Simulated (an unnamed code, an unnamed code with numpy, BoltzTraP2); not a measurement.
# CuCl: electron mobility, acoustic against temperature, fitted and tested on a withheld row

System: CuCl, 2 Cu and 2 Cl in the cell, space group P6_3mc. Cell as run: a = 3.716, b = 3.716, c = 6.184 Å, angles 90.0, 90.0, 120.0°, 4 atoms. From the study “What limits the mobility in CuCl”.

Method: DFT PBEsol, scalar-relativistic, plane waves, PAW (unnamed code). Settings shared by all rows: cutoff 420 eV. The relaxation-time mobilities include in-scattering, computed again from the inputs after a first pass without it. The continuum model cannot tell whether a carrier traps itself on a few atoms, as holes do in many halides and oxides. Two models stand side by side: the polaron model dresses the carrier and counts polar modes alone, while the relaxation-time model keeps the bare mass and adds acoustic and impurity scattering, so their mobilities need not agree. Hellwarth's formula also reads low where kT is well under the phonon energy, by about 3kT/2ħω. These are closed-form models on parabolic, isotropic bands, good for trends.

Models at n = N_ionised = 1e16 cm^-3; no intervalley or optical deformation scattering.

The table, with one value held back:

```
temperature (K)  electron mobility, acoustic (cm²/Vs)
            100                                 37800
            150                                 20600
            200                                 13400
            300                                     ?
            400                                  4730
            500                                  3390
            700                                  2050
```

Choose a law, fit it, and give the withheld electron mobility, acoustic (temperature = 300 K).

**Law.** Phonon-limited mobilities often follow a power of the temperature over a limited range, a straight line of ln μ against ln T. Only rows from 200 K up are used. In symbols, ln μ = c0 + c1 ln T, with electron mobility, acoustic in cm²/Vs.

**Fit.** Least squares on 4 rows: the means are 6.01388 for ln T and 8.42972 for ln μ; the sums about the means are Sxx = 0.841449 and Sxy = -1.26116. So c1 = Sxy/Sxx = -1.4988 and c0 = 8.42972 − c1 × 6.01388 = 17.443.

```
temperature (K)    ln T    ln μ  computed      fit  computed − fit
            200  5.2983  9.5030     13400  13385.2            14.8
            400  5.9915  8.4617      4730   4736.0            -6.0
            500  6.2146  8.1286      3390   3389.9             0.1
            700  6.5511  7.6256      2050   2047.2             2.8
```

The exponent is c1 = -1.5, so μ goes as T^-1.5 over this range. This recovers the T^(−3/2) law that the deformation-potential formula has built in.

**Prediction.** At temperature = 300 K, ln T = 5.7038, the fit gives ln μ = 8.8941, so the law predicts 7289.2 cm²/Vs. The computed value is 7290 cm²/Vs, 0.8 above the prediction (under 0.1 % of it). The row lies between fitted rows, so this is an interpolation.

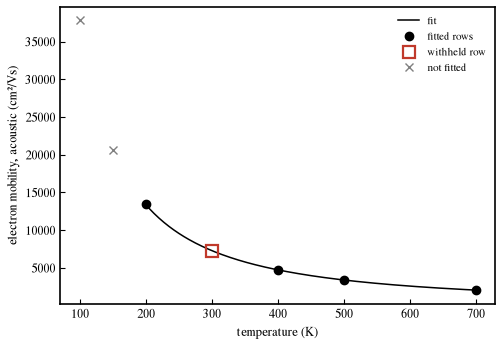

The rows, the fitted law and the withheld row.

Measured cost of this study's runs, whether or not they are used above (PBEsol, CuCl, 4 atoms), all on 2 threads of Intel Xeon 6975P-C (Granite Rapids), shared host:

| program | run | k-mesh | cutoff | dense mesh | runs | wall time |
| --- | --- | --- | --- | --- | --- | --- |
| unnamed code | SCF | 6×6×4 | 420 eV | – | 1 | 1.7 s |
| unnamed code | cell relaxation | 12×12×6 | 420 eV | – | 3 | 8.8 to 29 s each |
| unnamed code | SCF | 12×12×6 | 420 eV | – | 1 | 4.3 s |
| unnamed code | SCF, dense-mesh levels and bands, from a saved state | 12×12×6 | 420 eV | 18×18×10 | 1 | 12 s |
| unnamed code | SCF and states at listed k-points, from a saved state | 12×12×6 | 420 eV | – | 1 | 7.6 s |
| BoltzTraP2 | BoltzTraP2 interpolation and integration | – | – | 18×18×10 | 1 | 4.4 s |
| unnamed code | relaxation of atoms and states at listed k-points | 9×9×6 | 420 eV | – | 6 | 5.2 to 26 s each |
| unnamed code | DFPT phonons | 12×12×6 | 420 eV | – | 1 | 2.7 min |

[Launcher and loader lines and one remark on files are left out of these logs.]

[Logs are printed without paths, hosts, clocks, repeated set-up lines and the standing remarks that a program may print on its own settings, such as how far it seeks lower states.]

[Hosts, paths, dates, database ids (printed as entryN), source tags and the programs' standing remarks are cut or masked in the printed files.]
